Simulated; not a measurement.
# Electron bands of LiVO₂ by spin

LiVO₂ (space group R3̄m, No. 166), a = 2.939 Å and c = 14.460 Å. A PBEsol+U calculation by the program (a plane-wave cutoff of 420 eV and 12 × 12 × 12 k-points). The cell of 4 atoms carries a moment of 2.00 μB. Zero is the Fermi level, the same for both spins.

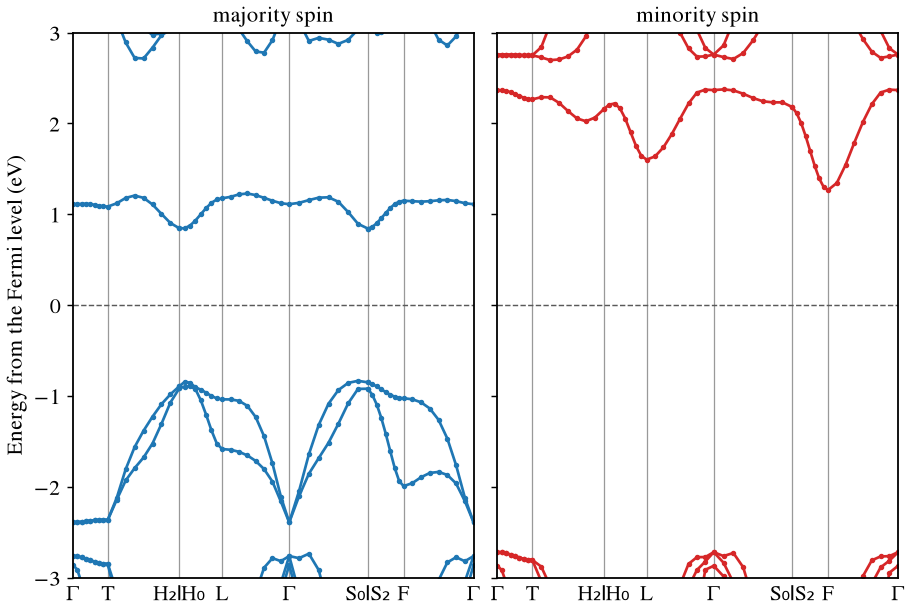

The majority spin has a gap of 1.68 eV at the Fermi level on these lines, from −0.83 to 0.84 eV. The minority spin has a gap of 3.99 eV at the Fermi level on these lines, from −2.72 to 1.27 eV. The bands are those of this one magnetic state; whether another order of the moments lies lower isn't tested here.

What the underlying runs cost (PBEsol+U, spin-polarised, LiVO2, 4 atoms, k-mesh 12×12×12, cutoff 420 eV), all on 2 threads of Intel Xeon Platinum 8488C (Sapphire Rapids), shared host:

| run | dense mesh | wall time |
| --- | --- | --- |
| cell relaxation | – | 36 s |
| SCF, dense-mesh levels and bands, from a saved state | 18×18×18 | 53 s |
